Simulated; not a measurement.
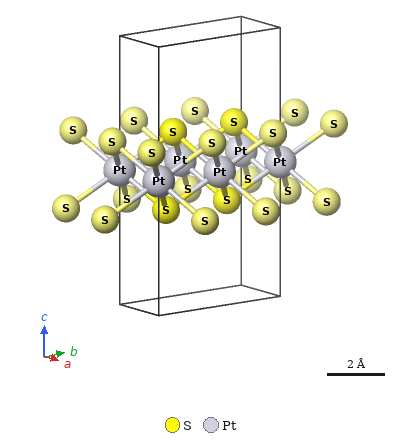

*The input geometry (ball-and-stick view of the 1 × 2 repeat of the cell, with the vacuum cut short, seen slightly off an axis; neighbours outside the cell are drawn fainter).*

Near neighbours in the crystal (not all of them lie inside the picture): S has 3 Pt at 2.40 Å; Pt has 6 S at 2.40 Å.

**Geometry relaxation of PtS2 (part 1 of 2)**

System: PtS2 (slab, 3 atoms in the cell).
Method: DFT PBE+D3(BJ), scalar-relativistic, plane waves, PAW, no spin polarisation.

The structure derives from an entry of the Crystallography Open Database. It belongs to a series of runs on one base structure; here: sheet relaxed with its cell in the plane.

Log
```
Engine: dft, x86_64-unknown-linux-gnu
Pseudopotentials: kind: paw
Pseudopotential: S, paw, valence charge 6, recommended cutoff 420 eV (normal), S.paw
Pseudopotential: Pt, paw, valence charge 18, recommended cutoff 420 eV (normal), Pt.paw
Functional definition: PBE
  parameter kappa = 0.804
  parameter beta = 0.06672455060314922
  exchange = pbe_x(kappa = kappa, mu = beta*pi^2/3)
  correlation = pbe_c(beta = beta)
Crystal: 3 atoms, lattice volume = 212.221 Å³
Basis set: ecut = 600 eV, 7031 PW (Γ), exchange–correlation on 60×60×320 points (8 copies of the dense FFT grid, shifted against one another)
Bands: 19, of which v1, the nominal top of the filled ones, is band 15 counted from 1 (14 counted from 0)
Symmetry: 6 space group operations
k-points: 19 of 144 (time reversal used)
Non-local potential: S, projectors of the file, l = 0: 2, l = 1: 2, l = 2: 2
Non-local potential: Pt, projectors of the file, l = 0: 3, l = 1: 2, l = 2: 2, l = 3: 1
PAW form: soft (Blöchl's): semilocal exchange-correlation on the pseudo side does not see the compensation charge
PAW one-centre angular grid: S, 110 points (default); XC on 64 Gauss nodes
PAW one-centre angular grid: Pt, 590 points (default); XC on 64 Gauss nodes
Initial density: superposition of atomic densities (neutral atoms: chi_scale 0, normalization atom), corrected by the library's trained network
Initial wavefunctions: pseudopotential atomic-orbital guess
Functional: x = pbe(κ = 0.804, μ = 0.2195149727645171), c = pbe(β = 0.06672455060314922)
SCF iter   1: F=—  HF=-14329.071744 eV  |F-HF|=—  |Δ(HF+E_count)|=         —  Δρ=1.37e-3  dr2=2.33e-3  ethr=1.77e-3  p=0.000 e·Å  D=6.40e-14 V/Å  ΔV_dip=-0.00 eV  dr2_dipole=3.00e-9  V_vac-E_F(+/−)=5.57/5.57 eV  ⟨swp⟩=9.1  Hψ=2307  notcnv=0
efield: sawtooth ramp at fractional position 0.9800 (placed from the atoms, in the widest stretch of the axis that holds none; the zero of the levels goes with the place), width 0.0400; the density the first Hamiltonian is built on has a dipole p = 0.000 e·Å; the dipole correction subtracts the counter field D = 6.40e-14 V/Å, which shifts the + side's vacuum level by -0.00 eV against the − side's; the planar-averaged density in the ramp window peaks in size at 6.0e-6 e/Å³
preconditioner: auto → none  [insulator: Δε(μ)=1.803 eV  Ē_g=9.244 eV  σ=0.050 eV  W_gap=1.00  n_scr=12 (ndim 8)  ℏωp=12.0 eV  f_vac=0.694  D(μ)=0.00/eV (n_scr^D=0)  ε∞_Penn≈2.7]
SCF iter   2: F=—  HF=-14329.073047 eV  |F-HF|=—  |Δ(HF+E_count)|=   1.30e-3  Δρ=7.24e-4  dr2=6.27e-4  ethr=7.75e-6  p=-0.000 e·Å  D=-3.58e-5 V/Å  ΔV_dip=0.00 eV  dr2_dipole=1.14e-7  V_vac-E_F(+/−)=5.48/5.48 eV  ⟨swp⟩=3.0  Hψ=996  notcnv=0
SCF iter   3: F=—  HF=-14329.073506 eV  |F-HF|=—  |Δ(HF+E_count)|=   4.59e-4  Δρ=4.86e-4  dr2=8.46e-4  ethr=2.09e-6  p=0.000 e·Å  D=2.04e-4 V/Å  ΔV_dip=-0.00 eV  dr2_dipole=3.56e-6  V_vac-E_F(+/−)=5.49/5.49 eV  ⟨swp⟩=2.5  Hψ=633  notcnv=0
SCF iter   4: F=—  HF=-14329.073488 eV  |F-HF|=—  |Δ(HF+E_count)|=   1.78e-5  Δρ=1.58e-4  dr2=1.49e-4  ethr=2.09e-6  p=-0.001 e·Å  D=-5.18e-4 V/Å  ΔV_dip=0.01 eV  dr2_dipole=2.18e-5  V_vac-E_F(+/−)=5.46/5.45 eV  ⟨swp⟩=2.0  Hψ=508  notcnv=0
SCF iter   5: F=—  HF=-14329.073517 eV  |F-HF|=—  |Δ(HF+E_count)|=   2.92e-5  Δρ=1.59e-4  dr2=3.31e-4  ethr=4.96e-7  p=0.001 e·Å  D=9.13e-4 V/Å  ΔV_dip=-0.02 eV  dr2_dipole=6.88e-5  V_vac-E_F(+/−)=5.45/5.47 eV  ⟨swp⟩=2.1  Hψ=472  notcnv=0  recentre
SCF iter   6: F=—  HF=-14329.073492 eV  |F-HF|=—  |Δ(HF+E_count)|=   2.52e-5  Δρ=8.42e-5  dr2=3.67e-5  ethr=4.96e-7  p=-0.000 e·Å  D=-2.64e-4 V/Å  ΔV_dip=0.01 eV  dr2_dipole=5.64e-6  V_vac-E_F(+/−)=5.46/5.46 eV  ⟨swp⟩=2.0  Hψ=438  notcnv=0
SCF iter   7: F=—  HF=-14329.073298 eV  |F-HF|=—  |Δ(HF+E_count)|=   1.94e-4  Δρ=2.18e-5  dr2=2.57e-6  ethr=1.22e-7  p=-0.000 e·Å  D=-8.04e-5 V/Å  ΔV_dip=0.00 eV  dr2_dipole=3.92e-7  V_vac-E_F(+/−)=5.46/5.46 eV  ⟨swp⟩=1.5  Hψ=406  notcnv=0
SCF iter   8: F=-14329.073298 eV  HF=-14329.073298 eV  |F-HF|=2.38e-8  |Δ(HF+E_count)|=   6.11e-7  Δρ=4.23e-6  dr2=6.13e-8  ethr=3.33e-10  p=-0.000 e·Å  D=-1.38e-5 V/Å  ΔV_dip=0.00 eV  dr2_dipole=8.30e-9  V_vac-E_F(+/−)=5.46/5.46 eV  ⟨swp⟩=7.7  Hψ=2125  notcnv=0
SCF 1 converged in 8 iterations: F = -14329.073298 eV  dr2 = 6.13e-8
  greatest PAW one-centre occupation: 1.000 electrons in one spin orbital (limit 2), on the Pt atom at site 1 (counted from 0), in its partial waves of l = 0
relax step   1: F+E_penalty+E_count = -14329.07329823 eV  Δ(F+E_penalty+E_count) = +0.000e0 eV  max|allowed force component| = 2.395e-1 eV/Å  Δτ_max = 0.0000 Å  P = -0.412 GPa  Ω = 212.221 Å³  fix = [c, alpha, beta]  reactions: c -0.459 GPa  (8 SCF iters, dr2 threshold 1.00e-7 eV, accepted)
Crystal: 3 atoms, lattice volume = 212.502 Å³
Basis set: ecut = 600 eV, 7055 PW (Γ), exchange–correlation on 60×60×320 points (8 copies of the dense FFT grid, shifted against one another)
Initial density: handed on by an earlier stage of this run
Initial wavefunctions: those handed on with the density
iter 1 solved again at ethr=4.64e-6 eV; its pass at ethr=3.10e-3 eV (dr2=1.39e-3 eV) is discarded
SCF iter   1: F=—  HF=-14329.077791 eV  |F-HF|=—  |Δ(HF+E_count)|=         —  Δρ=1.13e-3  dr2=1.41e-3  ethr=4.64e-6  p=-0.000 e·Å  D=-1.38e-5 V/Å  ΔV_dip=0.00 eV  dr2_dipole=8.09e-9  V_vac-E_F(+/−)=5.44/5.44 eV  ⟨swp⟩=3.4  Hψ=2323  notcnv=0
efield: sawtooth ramp at fractional position 0.9800 (handed on by an earlier solve), width 0.0400; the density the first Hamiltonian is built on has a dipole p = -0.000 e·Å; the dipole correction subtracts the counter field D = -1.38e-5 V/Å, which shifts the + side's vacuum level by +0.00 eV against the − side's; the planar-averaged density in the ramp window peaks in size at 1.6e-6 e/Å³
preconditioner: auto → none  [insulator: Δε(μ)=1.821 eV  Ē_g=9.327 eV  σ=0.050 eV  W_gap=1.00  n_scr=12 (ndim 8)  ℏωp=11.9 eV  f_vac=0.697  D(μ)=0.00/eV (n_scr^D=0)  ε∞_Penn≈2.6]
SCF iter   2: F=—  HF=-14329.077656 eV  |F-HF|=—  |Δ(HF+E_count)|=   1.36e-4  Δρ=6.65e-4  dr2=9.65e-4  ethr=4.64e-6  p=0.000 e·Å  D=4.49e-5 V/Å  ΔV_dip=-0.00 eV  dr2_dipole=1.64e-7  V_vac-E_F(+/−)=5.46/5.46 eV  ⟨swp⟩=2.2  Hψ=533  notcnv=0
SCF iter   3: F=—  HF=-14329.077636 eV  |F-HF|=—  |Δ(HF+E_count)|=   2.02e-5  Δρ=4.70e-4  dr2=7.17e-4  ethr=3.22e-6  p=-0.000 e·Å  D=-1.66e-4 V/Å  ΔV_dip=0.00 eV  dr2_dipole=2.03e-6  V_vac-E_F(+/−)=5.43/5.43 eV  ⟨swp⟩=2.1  Hψ=525  notcnv=0
SCF iter   4: F=—  HF=-14329.077516 eV  |F-HF|=—  |Δ(HF+E_count)|=   1.20e-4  Δρ=9.80e-5  dr2=6.39e-5  ethr=2.39e-6  p=0.000 e·Å  D=4.09e-4 V/Å  ΔV_dip=-0.01 eV  dr2_dipole=1.25e-5  V_vac-E_F(+/−)=5.44/5.45 eV  ⟨swp⟩=2.2  Hψ=483  notcnv=0
SCF iter   5: F=—  HF=-14329.077285 eV  |F-HF|=—  |Δ(HF+E_count)|=   2.31e-4  Δρ=8.85e-5  dr2=7.54e-5  ethr=2.13e-7  p=-0.001 e·Å  D=-4.53e-4 V/Å  ΔV_dip=0.01 eV  dr2_dipole=1.55e-5  V_vac-E_F(+/−)=5.45/5.44 eV  ⟨swp⟩=2.2  Hψ=522  notcnv=0
SCF iter   6: F=-14329.077278 eV  HF=-14329.077278 eV  |F-HF|=2.02e-8  |Δ(HF+E_count)|=   7.33e-6  Δρ=1.57e-5  dr2=2.16e-7  ethr=1.00e-9  p=-0.000 e·Å  D=-4.46e-7 V/Å  ΔV_dip=0.00 eV  dr2_dipole=6.10e-12  V_vac-E_F(+/−)=5.45/5.45 eV  ⟨swp⟩=8.1  Hψ=2194  notcnv=0
SCF 2 converged in 6 iterations: F = -14329.077278 eV  dr2 = 2.16e-7
relax step   2: F+E_penalty+E_count = -14329.07727752 eV  Δ(F+E_penalty+E_count) = -3.979e-3 eV  max|allowed force component| = 7.954e-2 eV/Å  Δτ_max = 0.0264 Å  P = +0.082 GPa  Ω = 212.502 Å³  energy of the carried Pulay correction = -2.358e-6 eV  fix = [c, alpha, beta]  reactions: c +0.144 GPa  (6 SCF iters, dr2 threshold 3.00e-7 eV, accepted)
Crystal: 3 atoms, lattice volume = 212.063 Å³
iter 1 solved again at ethr=3.52e-7 eV; its pass at ethr=3.10e-3 eV (dr2=1.06e-4 eV) is discarded
SCF iter   1: F=—  HF=-14329.077930 eV  |F-HF|=—  |Δ(HF+E_count)|=         —  Δρ=3.69e-4  dr2=1.11e-4  ethr=3.52e-7  p=-0.000 e·Å  D=-4.46e-7 V/Å  ΔV_dip=0.00 eV  dr2_dipole=1.35e-12  V_vac-E_F(+/−)=5.45/5.45 eV  ⟨swp⟩=3.0  Hψ=2434  notcnv=0
efield: sawtooth ramp at fractional position 0.9800 (handed on by an earlier solve), width 0.0400; the density the first Hamiltonian is built on has a dipole p = -0.000 e·Å; the dipole correction subtracts the counter field D = -4.46e-7 V/Å, which shifts the + side's vacuum level by +0.00 eV against the − side's; the planar-averaged density in the ramp window peaks in size at 1.6e-6 e/Å³
preconditioner: auto → none  [insulator: Δε(μ)=1.820 eV  Ē_g=9.309 eV  σ=0.050 eV  W_gap=1.00  n_scr=12 (ndim 8)  ℏωp=12.0 eV  f_vac=0.695  D(μ)=0.00/eV (n_scr^D=0)  ε∞_Penn≈2.7]
SCF iter   2: F=—  HF=-14329.077878 eV  |F-HF|=—  |Δ(HF+E_count)|=   5.14e-5  Δρ=1.68e-4  dr2=2.15e-5  ethr=3.52e-7  p=0.000 e·Å  D=3.14e-7 V/Å  ΔV_dip=-0.00 eV  dr2_dipole=2.39e-11  V_vac-E_F(+/−)=5.45/5.45 eV  ⟨swp⟩=2.2  Hψ=542  notcnv=0
SCF iter   3: F=—  HF=-14329.077881 eV  |F-HF|=—  |Δ(HF+E_count)|=   2.24e-6  Δρ=5.77e-5  dr2=1.94e-5  ethr=7.16e-8  p=-0.000 e·Å  D=-6.38e-6 V/Å  ΔV_dip=0.00 eV  dr2_dipole=3.32e-9  V_vac-E_F(+/−)=5.45/5.45 eV  ⟨swp⟩=2.2  Hψ=511  notcnv=0
SCF iter   4: F=—  HF=-14329.077877 eV  |F-HF|=—  |Δ(HF+E_count)|=   3.44e-6  Δρ=2.93e-5  dr2=2.45e-6  ethr=6.48e-8  p=0.000 e·Å  D=1.28e-5 V/Å  ΔV_dip=-0.00 eV  dr2_dipole=1.24e-8  V_vac-E_F(+/−)=5.45/5.45 eV  ⟨swp⟩=2.1  Hψ=496  notcnv=0
SCF iter   5: F=—  HF=-14329.077877 eV  |F-HF|=—  |Δ(HF+E_count)|=   3.50e-7  Δρ=9.37e-6  dr2=3.73e-7  ethr=8.15e-9  p=-0.000 e·Å  D=-2.85e-5 V/Å  ΔV_dip=0.00 eV  dr2_dipole=6.28e-8  V_vac-E_F(+/−)=5.45/5.45 eV  ⟨swp⟩=2.1  Hψ=518  notcnv=0
SCF iter   6: F=—  HF=-14329.077877 eV  |F-HF|=—  |Δ(HF+E_count)|=   1.06e-7  Δρ=9.83e-6  dr2=1.36e-6  ethr=1.00e-9  p=0.000 e·Å  D=6.14e-5 V/Å  ΔV_dip=-0.00 eV  dr2_dipole=2.91e-7  V_vac-E_F(+/−)=5.45/5.45 eV  ⟨swp⟩=6.6  Hψ=1694  notcnv=0  recentre
SCF iter   7: F=-14329.077877 eV  HF=-14329.077877 eV  |F-HF|=2.08e-9  |Δ(HF+E_count)|=   1.37e-7  Δρ=1.88e-6  dr2=4.88e-9  ethr=1.00e-9  p=-0.000 e·Å  D=-2.02e-6 V/Å  ΔV_dip=0.00 eV  dr2_dipole=3.21e-10  V_vac-E_F(+/−)=5.45/5.45 eV  ⟨swp⟩=3.8  Hψ=1418  notcnv=0
SCF 3 converged in 7 iterations: F = -14329.077877 eV  dr2 = 4.88e-9
relax step   3: F+E_penalty+E_count = -14329.07787692 eV  Δ(F+E_penalty+E_count) = -5.994e-4 eV  max|allowed force component| = 1.408e-3 eV/Å  Δτ_max = 0.0083 Å  P = -0.010 GPa  Ω = 212.063 Å³  energy of the carried Pulay correction = +1.330e-6 eV  fix = [c, alpha, beta]  reactions: c -0.006 GPa  (7 SCF iters, dr2 threshold 3.00e-7 eV, accepted)
Initial wavefunctions: pseudopotential atomic-orbital guess (no wavefunctions were taken with the density)
iter 1 solved again at ethr=1.19e-6 eV; its pass at ethr=3.10e-3 eV (dr2=3.58e-4 eV) is discarded
```

The run behind this (3 atoms in its input) needed 20 s (wall time) on 4 threads of Intel Xeon Platinum 8259CL (Skylake/Cascade Lake), with a peak memory of 0.72 GiB. Command: `dft run input.yaml --threads 4 --pin off --max-ram 8847MiB --backend cpu --events-out ev --progress --plain --runs-dir out`. The host was shared, so the time is rough. The program was a development build.
